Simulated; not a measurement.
# ScC: phonon dispersion

ScC, cubic, space group Fm3̄m (No. 225), with a = 4.633 Å. The plot shows phonons computed with PBEsol by linear response on a 4 × 4 × 4 mesh of wavevectors, at the computed lattice constants. The density of states beside it is slightly smoothed.

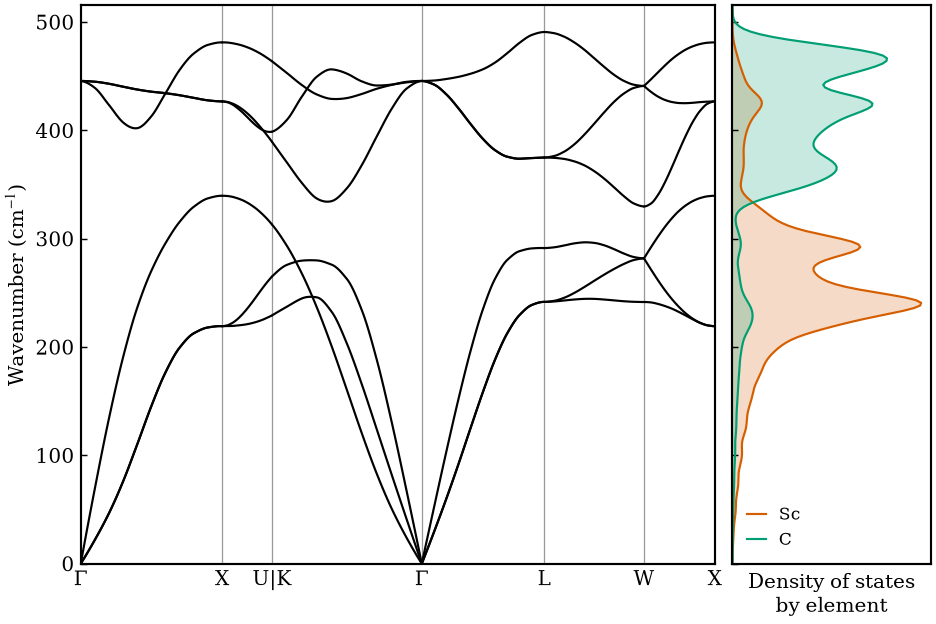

On the lines shown the spectrum ends at 491 cm⁻¹, at L. In the lowest 30 % of the frequency range Sc has 78 % of the density of states, in the highest quarter C has 89 %. Half of the modes lie below 334 cm⁻¹.

| point | frequencies (cm⁻¹) |
| --- | --- |
| Γ | 0.0 (3×), 446 (3×) |
| X | 219 (2×), 340, 427 (2×), 481 |
| U, K | 229, 265, 313, 390, 399, 464 |
| L | 242 (2×), 291, 375 (2×), 491 |
| W | 242, 282 (2×), 330, 441 (2×) |

The structure is taken as given: this run doesn't tell whether it is the form that the compound takes at room conditions.

Cost of the run (DFPT phonons, PBEsol, ScC, 2 atoms, k-mesh 16×16×16, cutoff 420 eV, q-mesh 4×4×4): 4.2 min of wall time on 4 threads of Arm Neoverse V1, shared host.
